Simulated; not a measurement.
# Energies of collinear orders in K₂MnF₄

K₂MnF₄ in the tetragonal space group I4/mmm, a = 4.155 Å and c = 13.205 Å. Several collinear patterns were run to self-consistency, and a Heisenberg model was made from the exchange couplings of one of them. Level: PBEsol+U, with U = 4 eV on Mn d.

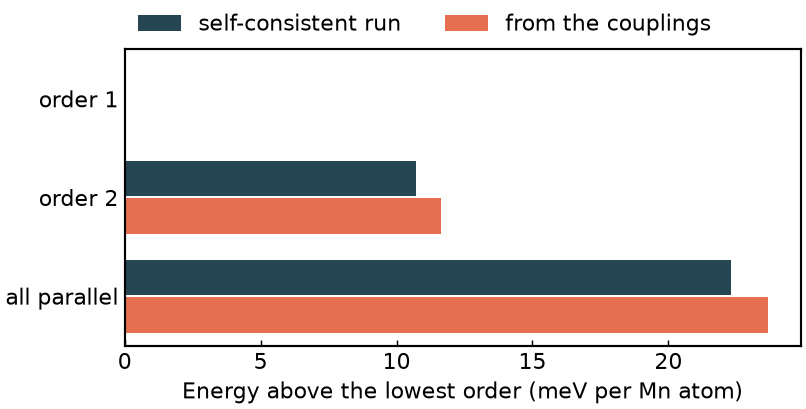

The table tells how many Mn neighbours at a given distance are antiparallel, for the strongest couplings that tell these orders apart (J in meV). Turning one neighbour from parallel to antiparallel adds 2J to the energy per atom.

| order | of 4 at 4.15 Å (J = −2.96) | of 4 at 5.88 Å (J = −0.03) | self-consistent (meV) | from couplings (meV) |
| --- | --- | --- | --- | --- |
| order 1 | 4 | 0 | 0.00 | 0.00 |
| order 2 | 2 | 4 | 10.7 | 11.6 |
| all parallel | 0 | 0 | 22.3 | 23.7 |

Of the three collinear orders, order 1 is lowest, 10.7 meV under order 2. By the couplings that comes mainly from the neighbours at 4.15 Å, of which 4 point the other way in order 1 and 2 in order 2. The parallel order costs the most, 22.3 meV. Other patterns weren't tried. The couplings were taken from small rotations of the moments in the lowest state alone, yet they place the other orders to within 1.38 meV. In experiment too, the crystal is an antiferromagnet. The cell is a computed one from the Materials Project, not a measured one.

What the underlying runs cost (PBEsol+U, spin-polarised, K2MnF4, cutoff 420 eV), all on 8 threads of Arm Neoverse V2, shared host:

| run | atoms | k-mesh | wall time |
| --- | --- | --- | --- |
| SCF | 7 | 10×10×10 | 14 s |
| SCF | 14 | 10×10×5 | 23 s |
| SCF | 14 | 10×5×10 | 31 s |
| SCF, exchange couplings and bands, from a saved state | 14 | 10×10×5 | 32 min |

Each time is that of one step. Some steps read the files of earlier runs, which need not all be listed here.
